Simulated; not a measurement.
# Run report: C2H5AlSi, geometry relaxation

The run: geometry relaxation of C2H5AlSi. Method and program: RKS PBE-D4/def2-SVP.

Figures and captions count atoms from 1; the log counts them from 0 in places.

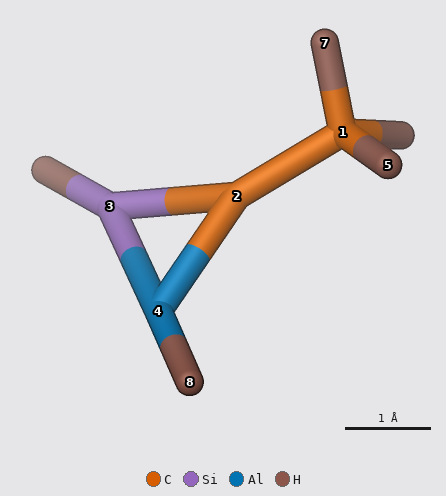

The structure as given in the input (stick view, seen at a tilt; atoms are numbered from 1 in the order of the input). Sticks mark near contacts. Bond lengths as drawn: Al–C 1.76 Å, Al–H 1.52 Å, Al–Si 2.26 Å, C–C 1.49 Å, C–H 1.09 to 1.10 Å, C–Si 1.90 Å and H–Si 1.42 Å.

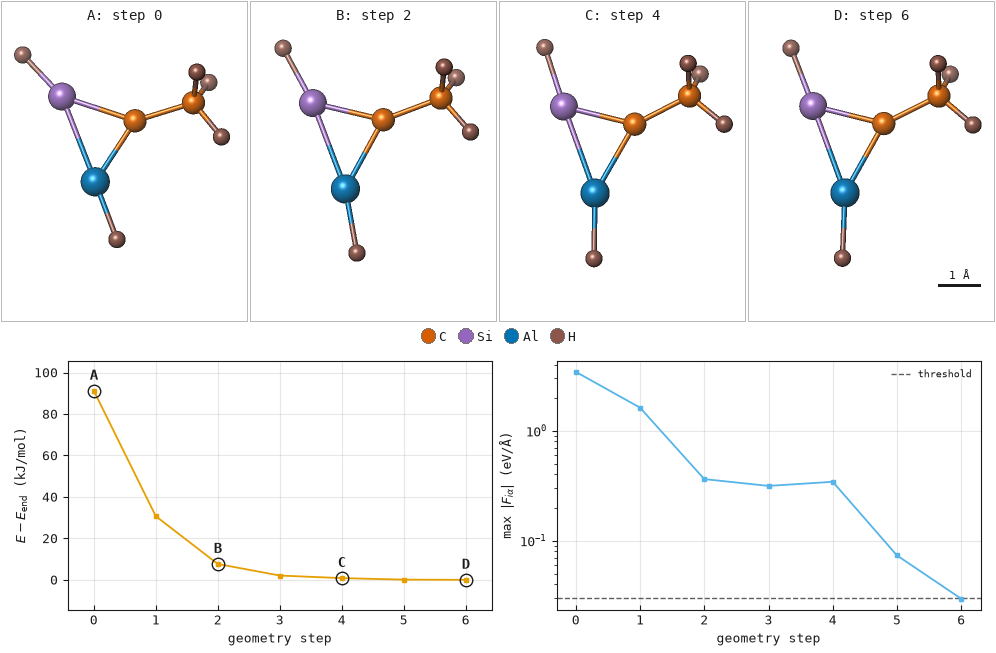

Frames of the relaxation (ball-and-stick view, seen at a tilt) above the curves, on which the letters mark them (the first geometry is step 0 here and step 1 in the log).

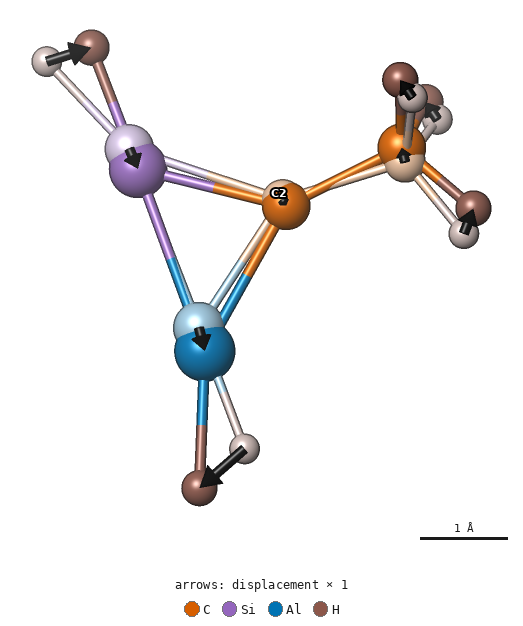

Start (faint) and end (solid) with the displacements as black arrows, at true length (ball-and-stick view, seen at a tilt). The two geometries are laid on each other by the best rigid fit. The energy falls by 91.2 kJ/mol in 6 geometry steps. Largest force component: 3.4 eV/Å at the start, 0.03 eV/Å at the end. The atom that moves furthest after the best rigid fit is H8 (0.69 Å). Largest moves by element: H 0.69 Å, Al 0.28 Å, Si 0.26 Å, C 0.17 Å. Among the contacts that change: C2–Al4 1.764 → 1.923 Å, Si3–H9 1.420 → 1.527 Å, C2–Si3 1.901 → 1.795 Å, Al4–H8 1.520 → 1.597 Å. Among the angles that change: C2–Al4–H8 125.8° → 152.6°, C2–Si3–H9 152.3° → 126.1°, Si3–Al4–H8 179.4° → 157.7°. (Atoms are counted from 1 in the order of the input.)

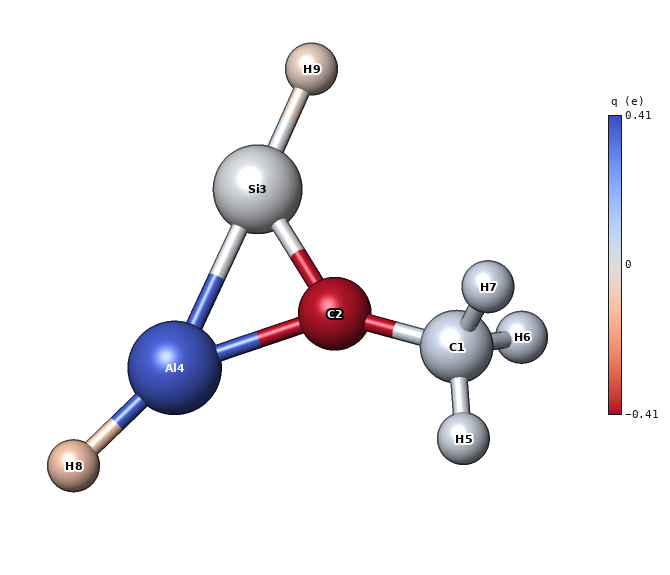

Mulliken charges, as the colour of each atom (ball-and-stick view, seen at a tilt; atoms are numbered from 1 in the order of the input). By element: C −0.39 to +0.04, Si +0.01, Al +0.38 and H −0.10 to +0.04 e.

The input that produced these results follows, with the program's output.

**Input**
```yaml
crystal:
  periodic: [false, false, false]
  atoms:
    - {symbol: C, position_ang: [0.347428, 0.830385, -1.073053]}
    - {symbol: C, position_ang: [-0.028242, -0.040169, 0.073491]}
    - {symbol: Si, position_ang: [-0.882638, -0.084323, 1.770638]}
    - {symbol: Al, position_ang: [0.115781, -1.722210, 0.585050]}
    - {symbol: H, position_ang: [0.880479, 0.292291, -1.862554]}
    - {symbol: H, position_ang: [-0.539101, 1.290856, -1.522030]}
    - {symbol: H, position_ang: [0.984278, 1.658433, -0.743964]}
    - {symbol: H, position_ang: [0.785597, -2.837228, -0.201386]}
    - {symbol: H, position_ang: [-1.578319, 0.531157, 2.844701]}
basis:
  gaussian: {orbitals: def2-SVP}
hamiltonian: {xc: pbe, dispersion: d4}
relax: {f_tol: 0.03, max_steps: 250}
```

Run as:
```bash
dft run in.yaml --threads 2 --pin off --events-out ev --progress --plain --max-ram 4352MiB
```

**Log**
```
Functional definition: PBE
  name "PBE"
  cite "Perdew, Burke & Ernzerhof, Phys. Rev. Lett. 77, 3865 (1996) doi:10.1103/PhysRevLett.77.3865"
  parent pbe
  parameter kappa = 0.804
  parameter beta = 0.06672455060314922
  exchange = pbe_x(kappa = kappa, mu = beta*pi^2/3)
  correlation = pbe_c(beta = beta)
995 factors; their error is unknown
mean field evaluation 1: about -16590.8303 eV, gradient 8.1e1 eV
mean field evaluation 2: about -16432.7236 eV, gradient 1.8e2 eV
mean field evaluation 4: about -16604.1822 eV, gradient 3.8e1 eV
mean field evaluation 8: about -16609.9462 eV, gradient 5.0e-1 eV
mean field evaluation 16: about -16609.8842 eV, gradient 1.1e-4 eV
mean field -16609.88420504 eV, -610.4019859512 hartree, gradient 4.9e-5 eV, S^2 0.000000; 0 other end points of the search recorded, 0 dependent functions left out
the calculation of the forces begins
reference -16609.88424232 eV, -610.4019873212 hartree; 22, 22 occupied and 67, 67 virtual orbitals, 995 factors
relax step   1: F+E_penalty+E_count = -16610.08974804 eV  Δ(F+E_penalty+E_count) = +0.000e0 eV  max|allowed force component| = 3.432e0 eV/Å  Δτ_max = 0.0000 Å  (28 SCF iters, accepted)
these checks for a lower state are left out or cut short: starts, cluster_reference, orbital_swaps, neighbouring_geometries, increment
995 factors; their error is unknown
mean field -16610.51311491 eV, -610.4250979629 hartree, gradient 8.3e-6 eV, S^2 0.000000; 0 other end points of the search recorded, 0 dependent functions left out
the calculation of the forces begins
reference -16610.51315329 eV, -610.4250993732 hartree; 22, 22 occupied and 67, 67 virtual orbitals, 995 factors
relax step   2: F+E_penalty+E_count = -16610.71695422 eV  Δ(F+E_penalty+E_count) = -6.272e-1 eV  max|allowed force component| = 1.621e0 eV/Å  Δτ_max = 0.1986 Å  (30 SCF iters, accepted)
these checks for a lower state are left out or cut short: starts, cluster_reference, orbital_swaps, neighbouring_geometries, increment
995 factors; their error is unknown
mean field evaluation 32: about -16610.7526 eV, gradient 9.8e-6 eV
mean field -16610.75263494 eV, -610.4339001613 hartree, gradient 9.8e-6 eV, S^2 0.000000; 0 other end points of the search recorded, 0 dependent functions left out
the calculation of the forces begins
reference -16610.75267321 eV, -610.4339015679 hartree; 22, 22 occupied and 67, 67 virtual orbitals, 995 factors
relax step   3: F+E_penalty+E_count = -16610.95572200 eV  Δ(F+E_penalty+E_count) = -2.388e-1 eV  max|allowed force component| = 3.628e-1 eV/Å  Δτ_max = 0.1970 Å  (29 SCF iters, accepted)
these checks for a lower state are left out or cut short: starts, cluster_reference, orbital_swaps, neighbouring_geometries, increment
995 factors; their error is unknown
mean field -16610.80992603 eV, -610.4360055703 hartree, gradient 1.8e-5 eV, S^2 0.000000; 0 other end points of the search recorded, 0 dependent functions left out
the calculation of the forces begins
reference -16610.80996436 eV, -610.4360069790 hartree; 22, 22 occupied and 67, 67 virtual orbitals, 995 factors
relax step   4: F+E_penalty+E_count = -16611.01358183 eV  Δ(F+E_penalty+E_count) = -5.786e-2 eV  max|allowed force component| = 3.147e-1 eV/Å  Δτ_max = 0.1999 Å  (30 SCF iters, accepted)
these checks for a lower state are left out or cut short: starts, cluster_reference, orbital_swaps, neighbouring_geometries, increment
995 factors; their error is unknown
mean field -16610.82291147 eV, -610.4364827762 hartree, gradient 1.7e-5 eV, S^2 0.000000; 0 other end points of the search recorded, 0 dependent functions left out
the calculation of the forces begins
reference -16610.82294970 eV, -610.4364841813 hartree; 22, 22 occupied and 67, 67 virtual orbitals, 995 factors
relax step   5: F+E_penalty+E_count = -16611.02643707 eV  Δ(F+E_penalty+E_count) = -1.286e-2 eV  max|allowed force component| = 3.430e-1 eV/Å  Δτ_max = 0.1734 Å  (30 SCF iters, accepted)
these checks for a lower state are left out or cut short: starts, cluster_reference, orbital_swaps, neighbouring_geometries, increment
995 factors; their error is unknown
mean field -16610.83075961 eV, -610.4367711904 hartree, gradient 1.5e-5 eV, S^2 0.000000; 0 other end points of the search recorded, 0 dependent functions left out
the calculation of the forces begins
reference -16610.83079785 eV, -610.4367725955 hartree; 22, 22 occupied and 67, 67 virtual orbitals, 995 factors
relax step   6: F+E_penalty+E_count = -16611.03399985 eV  Δ(F+E_penalty+E_count) = -7.563e-3 eV  max|allowed force component| = 7.331e-2 eV/Å  Δτ_max = 0.0821 Å  (30 SCF iters, accepted)
these checks for a lower state are left out or cut short: starts, cluster_reference, orbital_swaps, neighbouring_geometries, increment
995 factors; their error is unknown
mean field -16610.83167643 eV, -610.4368048826 hartree, gradient 1.5e-5 eV, S^2 0.000000; 0 other end points of the search recorded, 0 dependent functions left out
the calculation of the forces begins
reference -16610.83171466 eV, -610.4368062876 hartree; 22, 22 occupied and 67, 67 virtual orbitals, 995 factors
relax step   7: F+E_penalty+E_count = -16611.03501040 eV  Δ(F+E_penalty+E_count) = -1.011e-3 eV  max|allowed force component| = 2.961e-2 eV/Å  Δτ_max = 0.0277 Å  (31 SCF iters, accepted)
995 factors; their error is unknown
mean field evaluation 64: about -16428.9887 eV, gradient 1.8e2 eV
mean field -16610.83167643 eV, -610.4368048826 hartree, gradient 1.5e-5 eV, S^2 0.000000; 1 other end points of the search recorded, 0 dependent functions left out
the calculation of the forces begins
reference -16610.83171466 eV, -610.4368062876 hartree; 22, 22 occupied and 67, 67 virtual orbitals, 995 factors
Total energy: -16611.03504864 eV, -610.4442786735 hartree
Atom 0 at     0.275992     0.972262    -0.999644 Å, force     0.004731    -0.003746    -0.004614 eV/Å
Atom 1 at     0.010720    -0.089811     0.021556 Å, force     0.000282    -0.008080    -0.000151 eV/Å
Atom 2 at    -0.766360    -0.268992     1.629326 Å, force    -0.019475     0.021177     0.029609 eV/Å
Atom 3 at     0.234720    -1.948819     0.458491 Å, force     0.014228    -0.016203    -0.019993 eV/Å
Atom 4 at     0.822005     0.602839    -1.892108 Å, force    -0.001737     0.005171     0.000335 eV/Å
Atom 5 at    -0.672611     1.431346    -1.355373 Å, force    -0.000066    -0.001192     0.000984 eV/Å
Atom 6 at     0.871596     1.805180    -0.565347 Å, force    -0.000307    -0.000216     0.000527 eV/Å
Atom 7 at     0.750544    -3.426839     0.144206 Å, force    -0.004078     0.009359     0.003451 eV/Å
Atom 8 at    -1.441342     0.842025     2.429786 Å, force     0.006422    -0.006270    -0.010150 eV/Å
Dipole moment:     0.046125     0.048756    -0.113815 e Å
```

**Trajectory as extended XYZ (Å, eV, eV/Å), 7 frames, from step=1 to step=7**
```
9
Properties=species:S:1:pos:R:3:forces:R:3 step=1 energy=-16610.08975
C     0.3474    0.8304   -1.0731   -0.3608   0.2537   0.5862
C    -0.0282   -0.0402    0.0735   -1.1103   3.4318   0.5619
Si   -0.8826   -0.0843    1.7706    1.8378  -1.6330  -2.8366
Al    0.1158   -1.7222    0.5850   -0.0293  -2.6190   1.2933
H     0.8805    0.2923   -1.8626    0.2485  -0.3616  -0.3161
H    -0.5391    1.2909   -1.5220   -0.4135   0.2828  -0.2885
H     0.9843    1.6584   -0.7440    0.3332   0.4628   0.0931
H     0.7856   -2.8372   -0.2014    0.4434  -1.2083  -0.2990
H    -1.5783    0.5312    2.8447   -0.9490   1.3908   1.2057
9
Properties=species:S:1:pos:R:3:forces:R:3 step=2 energy=-16610.71695
C     0.3199    0.8839   -1.0443   -0.0512  -0.0450   0.1219
C    -0.0321   -0.0353    0.0791   -0.7161   1.6209   0.6400
Si   -0.8472   -0.1516    1.7327    0.6908  -0.5358  -1.1027
Al    0.1452   -1.8002    0.5642    0.2416  -1.4256   0.1993
H     0.8589    0.3354   -1.8408    0.0564   0.0245  -0.1222
H    -0.5743    1.3434   -1.5058   -0.1499   0.1109  -0.0403
H     0.9707    1.7162   -0.7167    0.0681   0.1637   0.0709
H     0.8112   -3.0299   -0.1607    0.0581  -0.4596   0.1025
H    -1.5671    0.6573    2.7632   -0.1977   0.5459   0.1305
9
Properties=species:S:1:pos:R:3:forces:R:3 step=3 energy=-16610.95572
C     0.2955    0.9231   -1.0149    0.0461  -0.0671  -0.0588
C    -0.0436   -0.0230    0.0961    0.0528   0.2192  -0.2067
Si   -0.8122   -0.2155    1.6942   -0.1711   0.1310   0.2736
Al    0.1852   -1.8725    0.5199    0.1644  -0.3628  -0.1509
H     0.8402    0.4044   -1.8364   -0.0555   0.1227   0.0510
H    -0.6092    1.3850   -1.4667   -0.0296   0.0389   0.0630
H     0.9433    1.7598   -0.6739   -0.0477   0.0346   0.0538
H     0.8166   -3.2119   -0.0857   -0.0705  -0.0650   0.1686
H    -1.5305    0.7697    2.6384    0.1111  -0.0516  -0.1936
9
Properties=species:S:1:pos:R:3:forces:R:3 step=4 energy=-16611.01358
C     0.2828    0.9546   -1.0045    0.1014   0.0001  -0.1957
C     0.0031   -0.0757    0.0342   -0.0693   0.1786   0.0592
Si   -0.7775   -0.2255    1.6327   -0.1239  -0.1343   0.3147
Al    0.2164   -1.9230    0.4956    0.0306  -0.1132  -0.0389
H     0.8298    0.5281   -1.8709    0.0001   0.1081  -0.0538
H    -0.6553    1.4101   -1.3908    0.0122   0.0248   0.0130
H     0.8958    1.7888   -0.5980   -0.0261   0.0158  -0.0061
H     0.7714   -3.3480    0.0535   -0.0002  -0.0813   0.0561
H    -1.4814    0.8098    2.5190    0.0751   0.0014  -0.1485
9
Properties=species:S:1:pos:R:3:forces:R:3 step=5 energy=-16611.02644
C     0.2731    0.9704   -0.9928   -0.0371  -0.0202   0.0929
C     0.0168   -0.1030    0.0201   -0.0243  -0.1736   0.1140
Si   -0.7629   -0.2826    1.6311   -0.0650   0.3430  -0.0308
Al    0.2291   -1.9624    0.4768    0.1441  -0.0664  -0.2494
H     0.8183    0.6212   -1.8931    0.0046  -0.0118  -0.0047
H    -0.6834    1.4264   -1.3315    0.0151  -0.0006  -0.0226
H     0.8597    1.8018   -0.5429    0.0097  -0.0004  -0.0259
H     0.7571   -3.4331    0.1310   -0.0390   0.0303   0.0631
H    -1.4225    0.8805    2.3721   -0.0081  -0.1002   0.0634
9
Properties=species:S:1:pos:R:3:forces:R:3 step=6 energy=-16611.03400
C     0.2771    0.9762   -1.0034   -0.0131   0.0063   0.0161
C     0.0136   -0.0906    0.0139    0.0035   0.0037  -0.0064
Si   -0.7627   -0.2719    1.6227   -0.0528   0.0516   0.0733
Al    0.2354   -1.9503    0.4522    0.0197  -0.0453  -0.0025
H     0.8213    0.6177   -1.9006    0.0114  -0.0290  -0.0069
H    -0.6726    1.4362   -1.3533   -0.0144   0.0056  -0.0046
H     0.8711    1.8074   -0.5650    0.0091   0.0097   0.0084
H     0.7440   -3.4380    0.1687   -0.0005   0.0282  -0.0205
H    -1.4420    0.8324    2.4356    0.0371  -0.0308  -0.0568
9
Properties=species:S:1:pos:R:3:forces:R:3 step=7 energy=-16611.03501
C     0.2760    0.9723   -0.9996    0.0047  -0.0037  -0.0046
C     0.0107   -0.0898    0.0216    0.0003  -0.0081  -0.0002
Si   -0.7664   -0.2690    1.6293   -0.0195   0.0212   0.0296
Al    0.2347   -1.9488    0.4585    0.0142  -0.0162  -0.0200
H     0.8220    0.6028   -1.8921   -0.0017   0.0052   0.0003
H    -0.6726    1.4313   -1.3554   -0.0001  -0.0012   0.0010
H     0.8716    1.8052   -0.5653   -0.0003  -0.0002   0.0005
H     0.7505   -3.4268    0.1442   -0.0041   0.0094   0.0035
H    -1.4413    0.8420    2.4298    0.0064  -0.0063  -0.0101
```

**Results in brief**

| quantity | value |
| --- | --- |
| outcome | converged |
| total energy | −16611.0350 eV |
| mean-field energy | −16610.8317 eV |
| dispersion energy | −0.2033 eV |
| SCF solution under orbital rotations | stable |
| largest force (length of the vector) at the end | 0.041 eV/Å |
| dipole moment | 0.63 D |
| hardware | 2 threads of Arm Neoverse V1, 23 GiB of memory available, shared host |
| wall time | 13 s (CPU time 25 s) |
| peak memory | 0.13 GiB |
